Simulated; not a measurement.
# PbS: thermal expansion from first principles

Galena (PbS), cubic, space group Fm3̄m (No. 225), with a = 5.934 Å. Computed with PBE+D3(BJ) phonons from the program in the quasi-harmonic approximation.

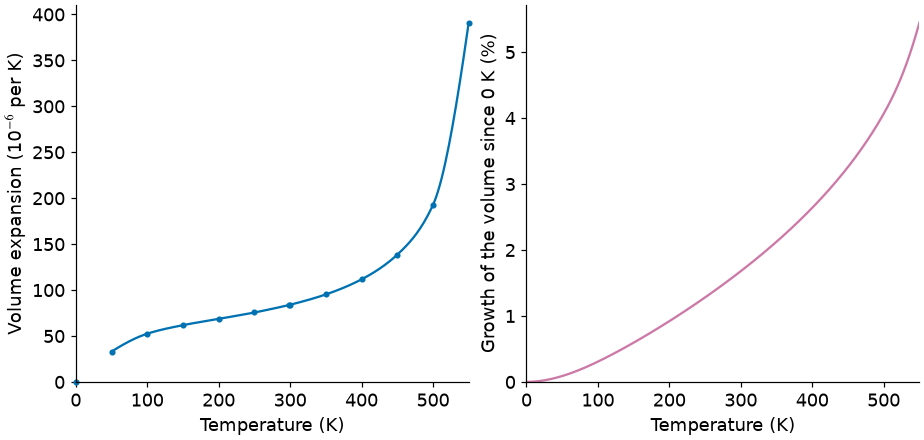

At 300 K the volume grows by 83.9 × 10⁻⁶ per kelvin, which is 28.0 × 10⁻⁶ for a length. From 0 to 550 K the volume grows by 5.45 % in all. These are quasi-harmonic values: phonons at several volumes, no other anharmonic effects.

The lowest polar modes of PbS at the zone centre depend strongly on volume, functional and k-points, so their values here are no measure of the real ones.

Run time: 32 min on 4 threads of Arm Neoverse V2, shared host (DFPT phonons and thermal expansion, PBE+D3(BJ), PbS, 2 atoms, k-mesh 12×12×12, cutoff 487.2 eV, q-mesh 4×4×4).
